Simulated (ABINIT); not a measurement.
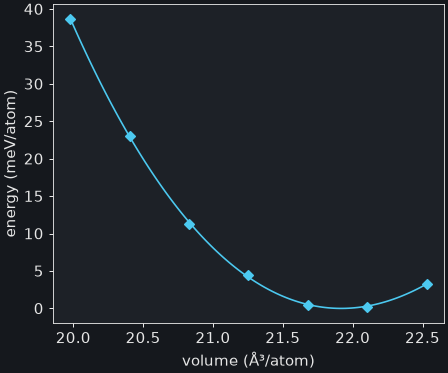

Caption: Energy against volume for BeTe, space group F-43m (No. 216).

A third-order Birch–Murnaghan fit gives V0 = 21.92 Å³/atom, B0 = 63.6 GPa and B′ = 3.2. The energy is 38.69 meV/atom at volume 19.98 Å³/atom and 3.30 meV/atom at 22.53 Å³/atom; the lowest computed point is at volume 22.10 Å³/atom (0.23 meV/atom), and no other minimum shows.

How it was computed, with ABINIT 10.8.3: plane-wave DFT, no spin polarisation; energies at scaled volumes of the given cell, shape and fractions fixed, counted from the fit's minimum, third-order Birch-Murnaghan fit. Level: PBE with D4.

k mesh 8×8×8; occupations Fermi–Dirac; smearing width 0.05 eV; potentials JTH PAW PBE v2.0; wave cutoff 408.2 eV; program settings ecut fine grid 816.342 eV.

Cell as given: a = 3.917 Å, b = 3.917 Å, c = 3.917 Å, α = 60.00°, β = 60.00°, γ = 60.00°; 2 atoms.

Caveats: pressures at fixed basis lie under the slope of the energies; the cutoff is too low for a sound stress, which is left out.

The PBE+D4 equation of state behind this (2 atoms in its input) took 62 s on one thread of Arm Neoverse V1. The host was shared with other jobs, which can slow a run.
